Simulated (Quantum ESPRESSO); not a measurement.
# Neighbours in BiPO₄, shell by shell

BiPO₄, monoclinic, space group P2₁/m (No. 11), with a = 4.797 Å, b = 7.293 Å, c = 4.797 Å and β = 95.1°. This is the relaxed structure, by PBE in Quantum ESPRESSO.

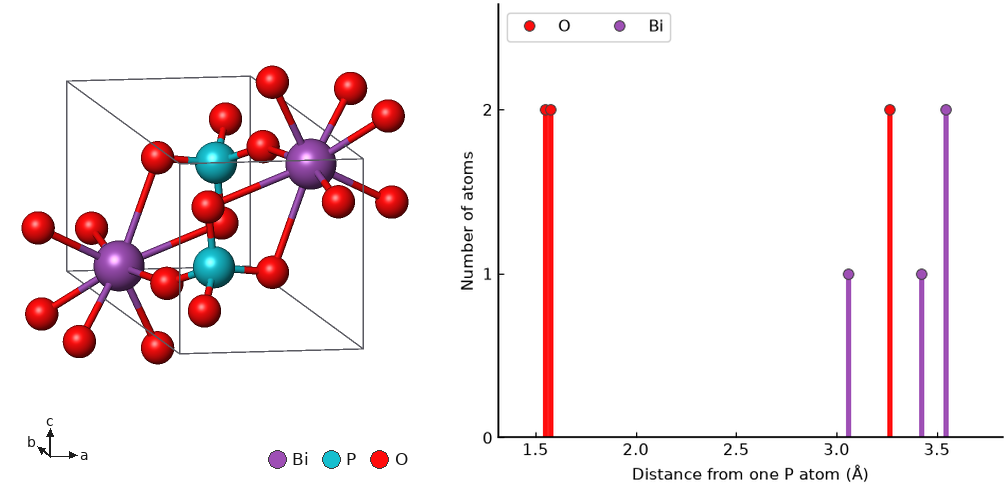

Counting outward from one P, the atoms come in shells: 2 O at 1.55 Å, 2 O at 1.57 Å, 1 Bi at 3.05 Å and 2 O at 3.26 Å. A pair distribution function has its peaks at these distances, each broadened by the atoms' motion.

| distance (Å) | element | atoms |
| --- | --- | --- |
| 1.547 | O | 2 |
| 1.571 | O | 2 |
| 3.055 | Bi | 1 |
| 3.262 | O | 2 |
| 3.420 | Bi | 1 |
| 3.544 | Bi | 2 |

The structure is taken as given: this run doesn't tell whether it is the form that the compound takes at room conditions.

Cost of the run (Quantum ESPRESSO's pw.x, cell relaxation, PBE, BiPO4, 12 atoms, k-mesh 4×4×4, cutoff 612.3 eV): 19 min of wall time on 4 MPI ranks of Arm Neoverse V1, shared host.

[This study's Quantum ESPRESSO runs used version 7.5.]
